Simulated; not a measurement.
# Soft modes of Sb

Sb, cubic, space group Im3̄m (No. 229); a = 3.729 Å. The phonons were computed with PBEsol by density-functional perturbation theory on 4 × 4 × 4 wavevectors, at the computed lattice constants.

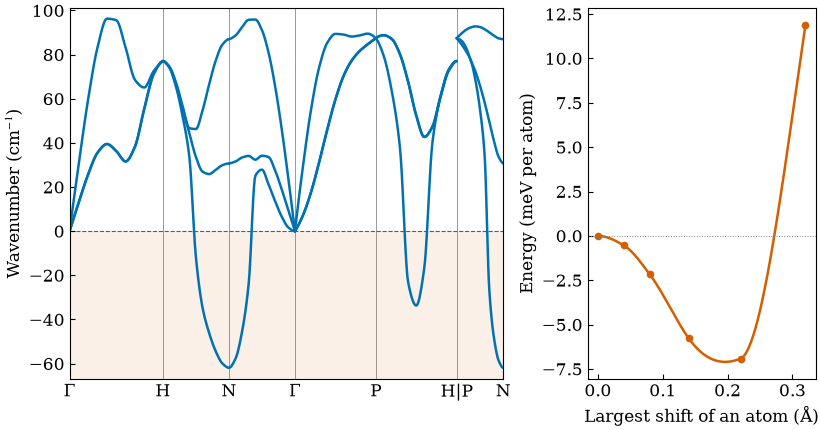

What lies below zero in the plot are imaginary frequencies. One branch dips below zero; the softest mode has 61.9i cm⁻¹, at N. A static lattice of this kind isn't a minimum of the energy with PBEsol: displacing the atoms along the softest mode lowers it. The right-hand panel shows the energy as the atoms are moved along this pattern in the fixed cell: it falls to −6.9 meV per atom at a shift of about 0.22 Å and then rises again, one side of a double well. Interpolated over the whole Brillouin zone, roughly 12 % of the modes are imaginary. Vibrations at finite temperature, which this calculation leaves out, can still hold such a structure together.

This is not the usual form of Sb, which has the space group R3̄m.

Measured cost: 83 s on 4 threads of AMD EPYC 7R43 (Zen 3), shared host (DFPT phonons, PBEsol, Sb, 1 atom, k-mesh 16×16×16, cutoff 420 eV, q-mesh 4×4×4).
